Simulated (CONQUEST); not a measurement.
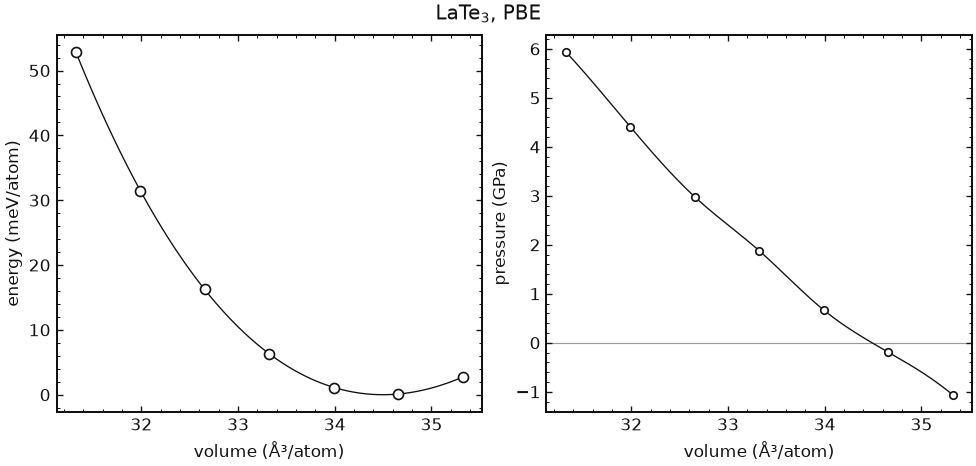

The picture above shows the energy and pressure against volume for LaTe₃, space group Cmcm (No. 63).

The given structure:
```cif
data_structure
_symmetry_space_group_name_H-M 'P 1'
_symmetry_Int_Tables_number 1
_cell_length_a 4.4277
_cell_length_b 4.4314
_cell_length_c 27.1725
_cell_angle_alpha 90.000
_cell_angle_beta 90.000
_cell_angle_gamma 90.000
_cell_volume 533.16
loop_
_atom_site_label
_atom_site_type_symbol
_atom_site_fract_x
_atom_site_fract_y
_atom_site_fract_z
_atom_site_occupancy
La1 La 0.00000 0.25000 0.82947 1
La2 La 0.50000 0.25000 0.32947 1
La3 La 0.00000 0.75000 0.17053 1
La4 La 0.50000 0.75000 0.67053 1
Te1 Te 0.00000 0.25000 0.70501 1
Te2 Te 0.50000 0.25000 0.20501 1
Te3 Te 0.00000 0.75000 0.29499 1
Te4 Te 0.50000 0.75000 0.79499 1
Te5 Te 0.00000 0.25000 0.42663 1
Te6 Te 0.50000 0.25000 0.92663 1
Te7 Te 0.00000 0.75000 0.57337 1
Te8 Te 0.50000 0.75000 0.07337 1
Te9 Te 0.00000 0.25000 0.07348 1
Te10 Te 0.50000 0.25000 0.57348 1
Te11 Te 0.00000 0.75000 0.92652 1
Te12 Te 0.50000 0.75000 0.42652 1
```

How it was computed, with CONQUEST 1.3: DFT in numerical atomic orbitals with pseudopotentials, no spin polarisation; energies at scaled volumes of the given cell, shape and fractions fixed, counted from the fit's minimum, third-order Birch-Murnaghan fit. Level: PBE.

| setting | value |
| --- | --- |
| k mesh | 6×6×1 |
| occupations | Fermi–Dirac |
| smearing width | 0.05 eV |
| potentials | PseudoDojo NC PBE |
| program settings | basis DZP, grid points 48,48,256 |

Give the fitted equation-of-state parameters.

Answer. A third-order Birch–Murnaghan fit gives V0 = 34.50 Å³/atom, B0 = 46.7 GPa and B′ = 5.7.

Read off the course of the pressure.

Answer. It falls from 5.94 GPa at volume 31.32 Å³/atom to −1.06 GPa at 35.32 Å³/atom, and changes sign near 34.51 Å³/atom.

Caveats: shape and atomic fractions are frozen while scaling, which makes layered, chain and framework solids too stiff.

Time and hardware: the PBE equation of state behind this needed 39 min of wall time on one thread of Intel Xeon Platinum 8488C (Sapphire Rapids). The host was shared, so the time is rough.
